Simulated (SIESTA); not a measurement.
**A series of single points on KBr**

System: KBr (Pm-3m, 2 atoms in the cell).
Method: Kohn-Sham DFT of a periodic cell, PBE, PseudoDojo 0.4 standard, converted to PSML, no spin polarisation (SIESTA 5.4.2).

The 7 runs differ only in the geometry, by an even scaling of the cell at fixed fractional positions. The structure derives from a Materials Project entry.

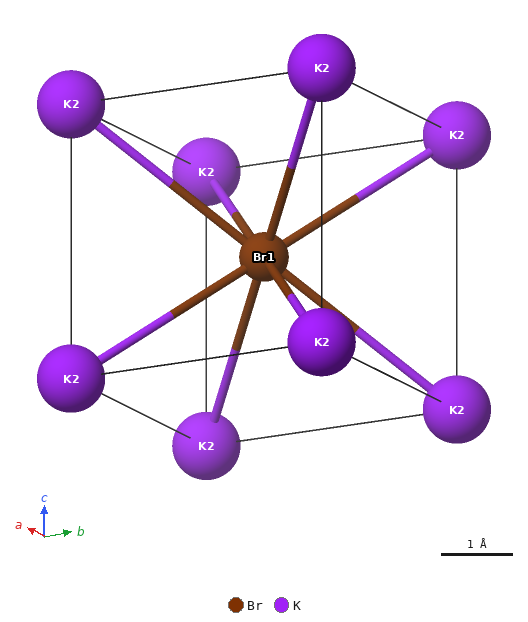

Figure 1. The structure of run 4 (ball-and-stick view of the cell of the calculation, seen at an oblique angle; atoms are numbered from 1 in the order of the input).

**Input file of run 4**
```
SystemName                      KBr
SystemLabel                     KBr
NumberOfSpecies                 2
NumberOfAtoms                   2
%block ChemicalSpeciesLabel
  1  35 Br
  2  19 K
%endblock ChemicalSpeciesLabel

UseStructFile                   true

%block kgrid.MonkhorstPack
    7   0   0  0.0
    0   7   0  0.0
    0   0   7  0.0
%endblock kgrid.MonkhorstPack
XC.Functional                   GGA
XC.Authors                      PBE
PAO.BasisSize                   DZP
PAO.EnergyShift                 0.003 Ry
Mesh.Cutoff                     800 Ry
OccupationFunction              FD
ElectronicTemperature           0.05 eV
MaxSCFIterations                120
SCF.MustConverge                false
SCF.Mixer.Method                Pulay
SCF.Mixer.Weight                0.25
SCF.Mixer.History               8
SCF.DM.Tolerance                5.0e-05
SCF.H.Tolerance                 1.0e-03 eV
WriteForces                     true
Charge.Mulliken                 end
Charge.Hirshfeld                end
Charge.Voronoi                  end
SaveRho                         true
SaveElectrostaticPotential      true
%block PAO.Basis
  K 5
  n=3 0 2
    3.889 0.000
  n=4 0 2
    9.500 0.000
  n=3 1 2
    4.612 0.000
  n=4 1 1
    9.500
  n=3 2 1
    7.000
%endblock PAO.Basis
```

**File KBr.STRUCT_IN of run 4**
```
   4.0434990000     0.0000000000     0.0000000000
   0.0000000000     4.0434990000     0.0000000000
   0.0000000000     0.0000000000     4.0434990000
2
1  35    0.5000000000     0.5000000000     0.5000000000
2  19    0.0000000000     0.0000000000     0.0000000000
```

Command:
```bash
siesta < KBr.fdf > KBr.out 2>&1
```

Run 3 has the same physical settings and fractional positions; its lattice vectors (Å) are:
```
   4.016361    0.000000    0.000000
   0.000000    4.016361    0.000000
   0.000000    0.000000    4.016361
```

**Results, with one run withheld**

```tsv
run	volume per atom (Å³)	free energy per atom, from the lowest run given (meV)	pressure (GPa)	gap on the mesh (eV)
1	31.072	2.25	0.75	4.16
2	31.733	0.00	0.36	4.08
3	32.394	?	?	?
4	33.055	0.07	−0.33	3.94
5	33.716	2.02	−0.60	3.88
6	34.378	5.06	−0.86	3.82
7	35.039	9.08	−1.08	3.76
```

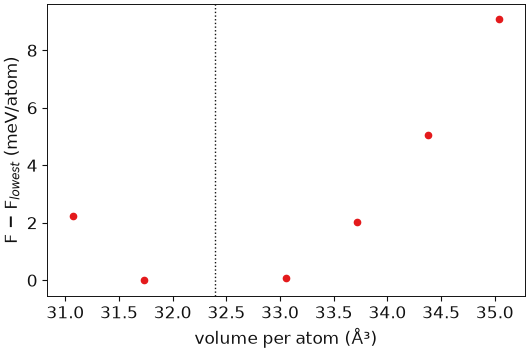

Figure 2. Free energy per atom of the runs given; the dotted line marks run 3.

Fit the runs given and predict run 3.

A cubic polynomial in V^(−2/3) (the Birch–Murnaghan form), fitted to the 6 runs given, misses them by at most 0.01 meV per atom. With x = V^(−2/3) − 0.09697 Å⁻², it reads F = 0.19535 − 1146.2 x + 3.7983e+05 x² + 1.9989e+06 x³ (meV per atom). At run 3 it gives −0.66 meV per atom, and the run itself gives −0.68. The slope of the fit gives a pressure −dF/dV of −0.01 GPa there, and the run prints −0.01 GPa. The fit has its minimum at 32.367 Å³ per atom, where V d²F/dV² gives 16.6 GPa: the bulk modulus at this level, since symmetry fixes the shape and the positions. The gap on the mesh goes, without turning, from 4.16 eV in run 1 to 3.76 eV in run 7; run 3 has 4.01 eV. These are gaps of this functional on this mesh, which can miss the band edges; they aren't the measured gap.

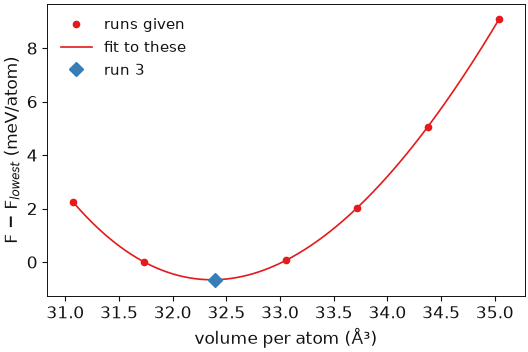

Figure 3. The fit and the withheld run.

**Some lines of the output (run 3)**
```
[...]
outcell: Cell volume (Ang**3)        :     64.7885
stepf: Fermi-Dirac step function
siesta: Etot    =     -1248.941481
siesta: FreeEng =     -1248.941481
        iscf     Eharris(eV)        E_KS(eV)     FreeEng(eV)     dDmax    Ef(eV) dHmax(eV)
siesta: E_KS(eV) =            -1249.0991
siesta: E_KS - E_eggbox =     -1249.0991
siesta: Etot    =     -1249.099070
siesta: FreeEng =     -1249.099070
siesta:         Fermi =      -4.101911
siesta: Cell volume =         64.788525 Ang**3
    Orbital volume contribution        =           2.608173 eV
```

Notes: Points of doubt noted for this run: mulliken charges of long orbitals. With a small basis of atomic orbitals these values can differ much from converged plane-wave results.

Timing: 7 timed runs behind this (PBE single point; inputs of 2 atoms) took 34 to 40 s of wall time each (median 38 s), on one thread of Arm Neoverse V1. The hosts were shared with other jobs.
